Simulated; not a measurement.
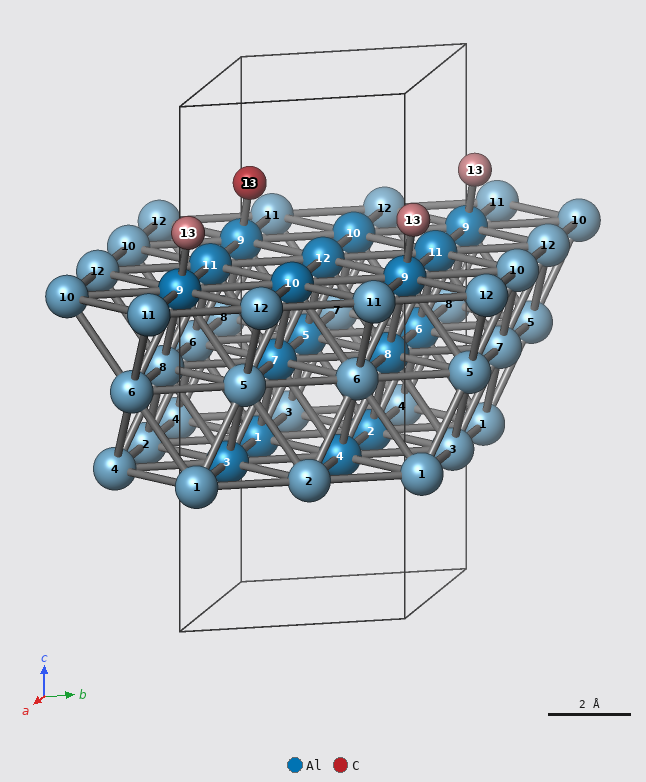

Figure 1. The input geometry (ball-and-stick view of the cell of the calculation, with the vacuum cut short, seen slightly off an axis; neighbours outside the cell are drawn fainter; atoms are numbered from 1 in the order of the input).

Al$_{12}$C: geometry relaxation (part 1 of 2)

Al$_{12}$C (slab, 13 atoms in the cell), computed with DFT PBE, scalar-relativistic, plane waves, PAW, PAW set soft_1, no spin polarisation.

The structure derives from an entry of the Crystallography Open Database. The input holds or restrains some coordinates. Figures and captions count atoms from 1; the log counts them from 0 in places.

## The input
```yaml
crystal:
  lattice:
    - [5.7135165837, 0.0, 0.0]
    - [-2.8567582918, 4.9480505064, 0.0]
    - [0.0, 0.0, 20.1013782189]
  atoms:
    - { symbol: Al, position: [0.3333333333, 0.1666666667, 0.1989913307] }
    - { symbol: Al, position: [0.3333333333, 0.6666666667, 0.1989913307] }
    - { symbol: Al, position: [0.8333333333, 0.1666666667, 0.1989913307] }
    - { symbol: Al, position: [0.8333333333, 0.6666666667, 0.1989913307] }
    - { symbol: Al, position: [0.1666666667, 0.3333333333, 0.3134471524] }
    - { symbol: Al, position: [0.1666666667, 0.8333333333, 0.3134471524] }
    - { symbol: Al, position: [0.6666666667, 0.3333333333, 0.3134471524] }
    - { symbol: Al, position: [0.6666666667, 0.8333333333, 0.3134471524] }
    - { symbol: Al, position: [0.0, 0.0, 0.4278999243] }
    - { symbol: Al, position: [0.0, 0.5, 0.4278999243] }
    - { symbol: Al, position: [0.5, 0.0, 0.4278999243] }
    - { symbol: Al, position: [0.5, 0.5, 0.4278999243] }
    - { symbol: C, position: [0.1666666667, 0.0833333333, 0.5084551793] }
basis:
  ecutwfc: 420
kpoints:
  mp_grid: { grid: [6, 6, 1] }
hamiltonian:
  xc: pbe
  pseudopotentials: { kind: paw, paw: { folder: soft_1 } }
scf:
  occupations: { method: gaussian, width: 0.1 }
output:
  forces: true
  eigenvalues: true
relax:
  adjacent_minimum: "off"
  f_tol: 0.025
  max_steps: 16
  constraints:
    - { sites: [0, 1, 2, 3, 4, 5, 6, 7, 8, 9, 10, 11] }
    - { sites: [12], fix: xy }
efield:
  axis: 3
  dipole_correction: true
  ramp_width: 0.04
```

Run as:
```bash
dft run input.yaml --threads 4 --pin off --max-ram 12288MiB --backend cpu --events-out ev --progress --plain --runs-dir out
```

## Log
```
Engine: dft, x86_64-unknown-linux-gnu
Pseudopotentials: kind: paw
Pseudopotential: Al, paw, valence charge 3, recommended cutoff 420 eV (normal), [file]
Pseudopotential: C, paw, valence charge 4, recommended cutoff 420 eV (normal), [file]
Functional definition: PBE
  parameter kappa = 0.804
  parameter beta = 0.06672455060314922
  exchange = pbe_x(kappa = kappa, mu = beta*pi^2/3)
  correlation = pbe_c(beta = beta)
Crystal: 13 atoms, lattice volume = 568.281 Å³
Basis set: ecut = 420 eV, 11155 PW (Γ), exchange–correlation on 80×80×270 points (8 copies of the dense FFT grid, shifted against one another)
Bands: 33, of which v1, the nominal top of the filled ones, is band 20 counted from 1 (19 counted from 0)
Symmetry: 2 space group operations
Space group: Cm (ITA 8), of the structure as read, at distance tolerance 8.3e-5 Å
k-points: 13 of 36 (time reversal used)
Non-local potential: Al, projectors of the file, l = 0: 2, l = 1: 2, l = 2: 1
Non-local potential: C, projectors of the file, l = 0: 2, l = 1: 2, l = 2: 1
PAW form: soft (Blöchl's): semilocal exchange-correlation on the pseudo side does not see the compensation charge
PAW one-centre angular grid: Al, 110 points (default); XC on 64 Gauss nodes
PAW one-centre angular grid: C, 110 points (default); XC on 64 Gauss nodes
Initial density: superposition of atomic densities (neutral atoms: chi_scale 0, normalization atom)
Initial wavefunctions: pseudopotential atomic-orbital guess
Functional: x = pbe(κ = 0.804, μ = 0.2195149727645171), c = pbe(β = 0.06672455060314922)
SCF iter   1: F=—  HF=-6697.164665 eV  |F-HF|=—  |Δ(HF+E_count)|=         —  Δρ=3.49e-2  dr2=2.77e1  ethr=3.10e-3  p=0.000 e·Å  D=3.62e-8 V/Å  ΔV_dip=-0.00 eV  dr2_dipole=8.78e0  V_vac-E_F(+/−)=6.79/6.79 eV  ⟨swp⟩=8.7  Hψ=2724  notcnv=0
efield: sawtooth ramp at fractional position 0.8337 (placed from the atoms, in the widest stretch of the axis that holds none; the zero of the levels goes with the place), width 0.0400; the density the first Hamiltonian is built on has a dipole p = 0.000 e·Å; the dipole correction subtracts the counter field D = 3.62e-8 V/Å, which shifts the + side's vacuum level by -0.00 eV against the − side's; the planar-averaged density in the ramp window peaks in size at 5.2e-8 e/Å³
preconditioner: auto → LDOS  [metal: Δε(μ)=0.039 eV  Ē_g=6.539 eV  σ=0.100 eV  W_gap=0.22  n_scr=52 (ndim 8)  ℏωp=9.9 eV  f_vac=0.482  D(μ)=6.38/eV (n_scr^D=38)  β→1.0]
SCF iter   2: F=—  HF=-6694.050432 eV  |F-HF|=—  |Δ(HF+E_count)|=    3.11e0  Δρ=1.66e-2  dr2=2.93e0  ethr=3.10e-3  p=-0.355 e·Å  D=-1.13e-1 V/Å  ΔV_dip=2.27 eV  dr2_dipole=7.59e-1  V_vac-E_F(+/−)=5.95/3.68 eV  ⟨swp⟩=4.0  Hψ=1115  notcnv=0  defer=62
SCF iter   3: F=—  HF=-6693.849450 eV  |F-HF|=—  |Δ(HF+E_count)|=   2.01e-1  Δρ=4.71e-3  dr2=4.30e-1  ethr=3.10e-3  p=-0.243 e·Å  D=-7.73e-2 V/Å  ΔV_dip=1.55 eV  dr2_dipole=1.50e-1  V_vac-E_F(+/−)=5.87/4.32 eV  ⟨swp⟩=2.2  Hψ=753  notcnv=0  defer=62
SCF iter   4: F=—  HF=-6693.815025 eV  |F-HF|=—  |Δ(HF+E_count)|=   3.44e-2  Δρ=1.18e-3  dr2=2.60e-2  ethr=1.08e-3  p=-0.290 e·Å  D=-9.24e-2 V/Å  ΔV_dip=1.86 eV  dr2_dipole=6.07e-3  V_vac-E_F(+/−)=5.91/4.05 eV  ⟨swp⟩=2.0  Hψ=558  notcnv=0  defer=62
SCF iter   5: F=—  HF=-6693.812326 eV  |F-HF|=—  |Δ(HF+E_count)|=   2.70e-3  Δρ=4.05e-4  dr2=1.66e-3  ethr=6.49e-5  p=-0.296 e·Å  D=-9.43e-2 V/Å  ΔV_dip=1.90 eV  dr2_dipole=6.30e-5  V_vac-E_F(+/−)=5.87/3.98 eV  ⟨swp⟩=2.1  Hψ=643  notcnv=0  defer=62
SCF iter   6: F=—  HF=-6693.812552 eV  |F-HF|=—  |Δ(HF+E_count)|=   2.26e-4  Δρ=1.58e-4  dr2=3.05e-4  ethr=4.15e-6  p=-0.296 e·Å  D=-9.42e-2 V/Å  ΔV_dip=1.89 eV  dr2_dipole=4.44e-5  V_vac-E_F(+/−)=5.87/3.97 eV  ⟨swp⟩=2.1  Hψ=609  notcnv=0  defer=62
SCF iter   7: F=—  HF=-6693.812596 eV  |F-HF|=—  |Δ(HF+E_count)|=   4.42e-5  Δρ=5.28e-5  dr2=2.54e-5  ethr=7.63e-7  p=-0.296 e·Å  D=-9.41e-2 V/Å  ΔV_dip=1.89 eV  dr2_dipole=9.09e-7  V_vac-E_F(+/−)=5.87/3.97 eV  ⟨swp⟩=2.5  Hψ=626  notcnv=0  defer=62
SCF iter   8: F=-6693.812603 eV  HF=-6693.812604 eV  |F-HF|=1.14e-6  |Δ(HF+E_count)|=   7.38e-6  Δρ=1.79e-5  dr2=3.81e-6  ethr=3.91e-8  p=-0.296 e·Å  D=-9.42e-2 V/Å  ΔV_dip=1.89 eV  dr2_dipole=4.90e-7  V_vac-E_F(+/−)=5.87/3.97 eV  ⟨swp⟩=22.6  Hψ=3253  notcnv=0
SCF 1 converged in 8 iterations: F = -6693.812603 eV  dr2 = 3.81e-6
  greatest PAW one-centre occupation: 0.735 electrons in one spin orbital (limit 2), on the C atom at site 12 (counted from 0), in its partial waves of l = 0
relax step   1: F+E_penalty+E_count = -6693.81260254 eV  Δ(F+E_penalty+E_count) = +0.000e0 eV  max|allowed force component| = 5.089e-1 eV/Å  Δτ_max = 0.0000 Å  (8 SCF iters, dr2 threshold 1.56e-5 eV, accepted)
Initial density: handed on by an earlier stage of this run
Initial wavefunctions: those handed on with the density
iter 1 solved again at ethr=4.92e-5 eV; its pass at ethr=3.10e-3 eV (dr2=1.97e-2 eV) is discarded
SCF iter   1: F=—  HF=-6693.819575 eV  |F-HF|=—  |Δ(HF+E_count)|=         —  Δρ=9.36e-4  dr2=1.95e-2  ethr=4.92e-5  p=-0.296 e·Å  D=-9.42e-2 V/Å  ΔV_dip=1.89 eV  dr2_dipole=5.08e-3  V_vac-E_F(+/−)=5.85/3.96 eV  ⟨swp⟩=1.0  Hψ=1170  notcnv=0  defer=7
efield: sawtooth ramp at fractional position 0.8337 (handed on by an earlier solve), width 0.0400; the density the first Hamiltonian is built on has a dipole p = -0.296 e·Å; the dipole correction subtracts the counter field D = -9.42e-2 V/Å, which shifts the + side's vacuum level by +1.89 eV against the − side's; the planar-averaged density in the ramp window peaks in size at 1.0e-6 e/Å³
preconditioner: auto → LDOS  [metal: Δε(μ)=0.021 eV  Ē_g=6.243 eV  σ=0.100 eV  W_gap=0.12  n_scr=52 (ndim 8)  ℏωp=9.9 eV  f_vac=0.506  D(μ)=5.44/eV (n_scr^D=26)  β→1.0]
SCF iter   2: F=—  HF=-6693.818311 eV  |F-HF|=—  |Δ(HF+E_count)|=   1.26e-3  Δρ=3.55e-4  dr2=6.57e-4  ethr=4.86e-5  p=-0.294 e·Å  D=-9.37e-2 V/Å  ΔV_dip=1.88 eV  dr2_dipole=7.34e-5  V_vac-E_F(+/−)=5.85/3.97 eV  ⟨swp⟩=1.1  Hψ=366  notcnv=0  defer=7
SCF iter   3: F=—  HF=-6693.818372 eV  |F-HF|=—  |Δ(HF+E_count)|=   6.13e-5  Δρ=1.60e-4  dr2=6.01e-4  ethr=1.64e-6  p=-0.296 e·Å  D=-9.43e-2 V/Å  ΔV_dip=1.89 eV  dr2_dipole=1.44e-4  V_vac-E_F(+/−)=5.86/3.97 eV  ⟨swp⟩=2.0  Hψ=628  notcnv=0  defer=7
SCF iter   4: F=-6693.818346 eV  HF=-6693.818349 eV  |F-HF|=3.22e-6  |Δ(HF+E_count)|=   2.30e-5  Δρ=3.18e-5  dr2=8.52e-6  ethr=4.05e-8  p=-0.296 e·Å  D=-9.42e-2 V/Å  ΔV_dip=1.89 eV  dr2_dipole=2.15e-7  V_vac-E_F(+/−)=5.86/3.97 eV  ⟨swp⟩=13.0  Hψ=2697  notcnv=0
SCF 2 converged in 4 iterations: F = -6693.818346 eV  dr2 = 8.52e-6
  greatest PAW one-centre occupation: 0.736 electrons in one spin orbital (limit 2), on the C atom at site 12 (counted from 0), in its partial waves of l = 0
relax step   2: F+E_penalty+E_count = -6693.81834614 eV  Δ(F+E_penalty+E_count) = -5.744e-3 eV  max|allowed force component| = 2.468e-1 eV/Å  Δτ_max = 0.0153 Å  (4 SCF iters, dr2 threshold 1.62e-5 eV, accepted)
SCF iter   1: F=—  HF=-6693.821275 eV  |F-HF|=—  |Δ(HF+E_count)|=         —  Δρ=9.22e-4  dr2=1.90e-2  ethr=4.52e-4  p=-0.296 e·Å  D=-9.42e-2 V/Å  ΔV_dip=1.89 eV  dr2_dipole=4.96e-3  V_vac-E_F(+/−)=5.85/3.95 eV  ⟨swp⟩=1.5  Hψ=650  notcnv=0  defer=4
efield: sawtooth ramp at fractional position 0.8337 (handed on by an earlier solve), width 0.0400; the density the first Hamiltonian is built on has a dipole p = -0.296 e·Å; the dipole correction subtracts the counter field D = -9.42e-2 V/Å, which shifts the + side's vacuum level by +1.89 eV against the − side's; the planar-averaged density in the ramp window peaks in size at 1.0e-6 e/Å³
preconditioner: auto → LDOS  [metal: Δε(μ)=0.018 eV  Ē_g=6.238 eV  σ=0.100 eV  W_gap=0.10  n_scr=52 (ndim 8)  ℏωp=9.9 eV  f_vac=0.506  D(μ)=5.44/eV (n_scr^D=26)  β→1.0]
SCF iter   2: F=—  HF=-6693.820096 eV  |F-HF|=—  |Δ(HF+E_count)|=   1.18e-3  Δρ=3.37e-4  dr2=5.60e-4  ethr=4.75e-5  p=-0.295 e·Å  D=-9.38e-2 V/Å  ΔV_dip=1.89 eV  dr2_dipole=6.58e-5  V_vac-E_F(+/−)=5.85/3.96 eV  ⟨swp⟩=1.0  Hψ=533  notcnv=0  defer=4
SCF iter   3: F=—  HF=-6693.820159 eV  |F-HF|=—  |Δ(HF+E_count)|=   6.24e-5  Δρ=1.57e-4  dr2=5.83e-4  ethr=1.40e-6  p=-0.296 e·Å  D=-9.43e-2 V/Å  ΔV_dip=1.90 eV  dr2_dipole=1.43e-4  V_vac-E_F(+/−)=5.86/3.96 eV  ⟨swp⟩=2.0  Hψ=628  notcnv=0  defer=4
SCF iter   4: F=—  HF=-6693.820135 eV  |F-HF|=—  |Δ(HF+E_count)|=   2.38e-5  Δρ=3.36e-5  dr2=9.18e-6  ethr=1.40e-6  p=-0.296 e·Å  D=-9.43e-2 V/Å  ΔV_dip=1.90 eV  dr2_dipole=1.14e-7  V_vac-E_F(+/−)=5.86/3.96 eV  ⟨swp⟩=1.0  Hψ=365  notcnv=0  defer=4
SCF iter   5: F=-6693.820138 eV  HF=-6693.820138 eV  |F-HF|=3.45e-7  |Δ(HF+E_count)|=   2.87e-6  Δρ=8.30e-6  dr2=4.99e-7  ethr=9.52e-9  p=-0.296 e·Å  D=-9.44e-2 V/Å  ΔV_dip=1.90 eV  dr2_dipole=2.82e-8  V_vac-E_F(+/−)=5.86/3.96 eV  ⟨swp⟩=13.8  Hψ=2555  notcnv=0
SCF 3 converged in 5 iterations: F = -6693.820138 eV  dr2 = 4.99e-7
relax step   3: F+E_penalty+E_count = -6693.82013809 eV  Δ(F+E_penalty+E_count) = -1.792e-3 eV  max|allowed force component| = 1.512e-4 eV/Å  Δτ_max = 0.0147 Å  (5 SCF iters, dr2 threshold 3.81e-6 eV, accepted)
iter 1 solved again at ethr=1.55e-9 eV; its pass at ethr=3.10e-3 eV (dr2=6.18e-7 eV) is discarded
SCF iter   1: F=—  HF=-6693.820155 eV  |F-HF|=—  |Δ(HF+E_count)|=         —  Δρ=8.32e-6  dr2=6.20e-7  ethr=1.55e-9  p=-0.296 e·Å  D=-9.44e-2 V/Å  ΔV_dip=1.90 eV  dr2_dipole=7.98e-8  V_vac-E_F(+/−)=5.86/3.96 eV  ⟨swp⟩=1.0  Hψ=1170  notcnv=0
efield: sawtooth ramp at fractional position 0.8337 (handed on by an earlier solve), width 0.0400; the density the first Hamiltonian is built on has a dipole p = -0.296 e·Å; the dipole correction subtracts the counter field D = -9.44e-2 V/Å, which shifts the + side's vacuum level by +1.90 eV against the − side's; the planar-averaged density in the ramp window peaks in size at 1.0e-6 e/Å³
preconditioner: auto → LDOS  [metal: Δε(μ)=0.023 eV  Ē_g=6.240 eV  σ=0.100 eV  W_gap=0.13  n_scr=52 (ndim 8)  ℏωp=9.9 eV  f_vac=0.506  D(μ)=5.33/eV (n_scr^D=14)  β→1.0]
SCF iter   2: F=—  HF=-6693.820138 eV  |F-HF|=—  |Δ(HF+E_count)|=   1.64e-5  Δρ=3.43e-6  dr2=3.57e-7  ethr=1.55e-9  p=-0.296 e·Å  D=-9.44e-2 V/Å  ΔV_dip=1.90 eV  dr2_dipole=1.07e-7  V_vac-E_F(+/−)=5.86/3.96 eV  ⟨swp⟩=2.0  Hψ=632  notcnv=0
SCF iter   3: F=-6693.820138 eV  HF=-6693.820138 eV  |F-HF|=5.21e-8  |Δ(HF+E_count)|=   3.84e-9  Δρ=1.30e-6  dr2=9.23e-9  ethr=2.50e-10  p=-0.296 e·Å  D=-9.44e-2 V/Å  ΔV_dip=1.90 eV  dr2_dipole=5.61e-11  V_vac-E_F(+/−)=5.86/3.96 eV  ⟨swp⟩=6.0  Hψ=1847  notcnv=0
SCF 4 converged in 3 iterations: F = -6693.820138 eV  dr2 = 9.23e-9
relax step   4: F+E_penalty+E_count = -6693.82013838 eV  Δ(F+E_penalty+E_count) = -2.820e-7 eV  max|allowed force component| = 8.084e-4 eV/Å  Δτ_max = 0.0000 Å  (3 SCF iters, accepted)
```

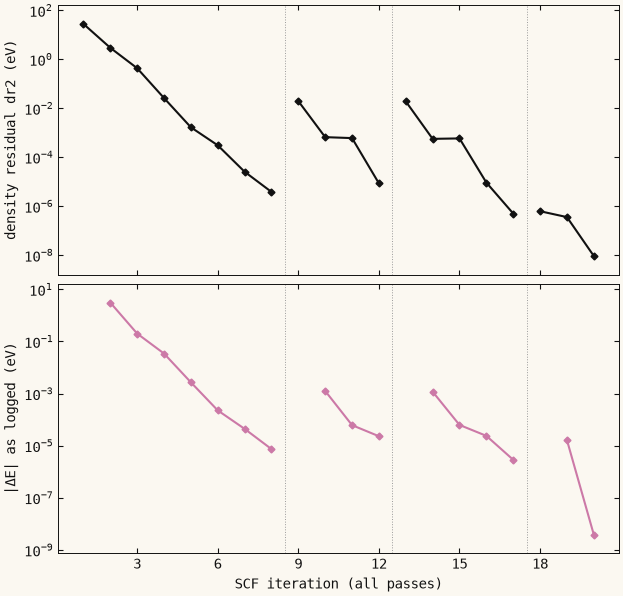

Figure 2. Convergence of the self-consistent field: density residual dr2 and size of the energy change against the SCF iteration. The dotted lines part the SCF passes of the relaxation: geometry steps, rejected trials and re-solves on a re-selected basis. The passes take 8, 4, 5 and 3 iterations.

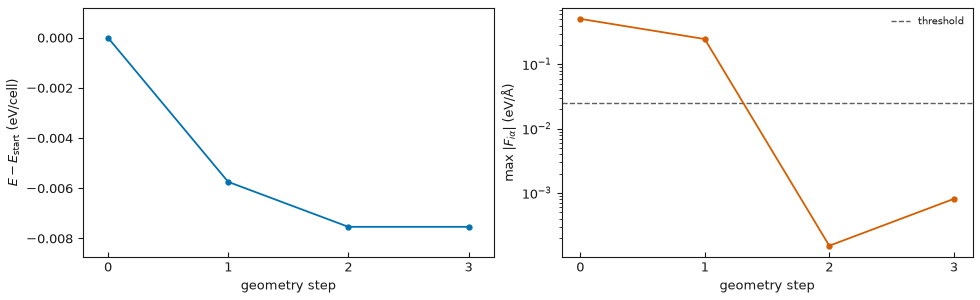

Figure 3. Progress of the restrained relaxation, step by step (the first geometry is step 0 here and step 1 in the log).

Time and hardware: the PBE relaxation behind this (13 atoms in its input) took 26 s of wall time on 4 threads of Intel Xeon Platinum 8175M (Skylake/Cascade Lake), with a peak memory of 0.99 GiB. The host was shared, so the time is rough. The program was a development build.
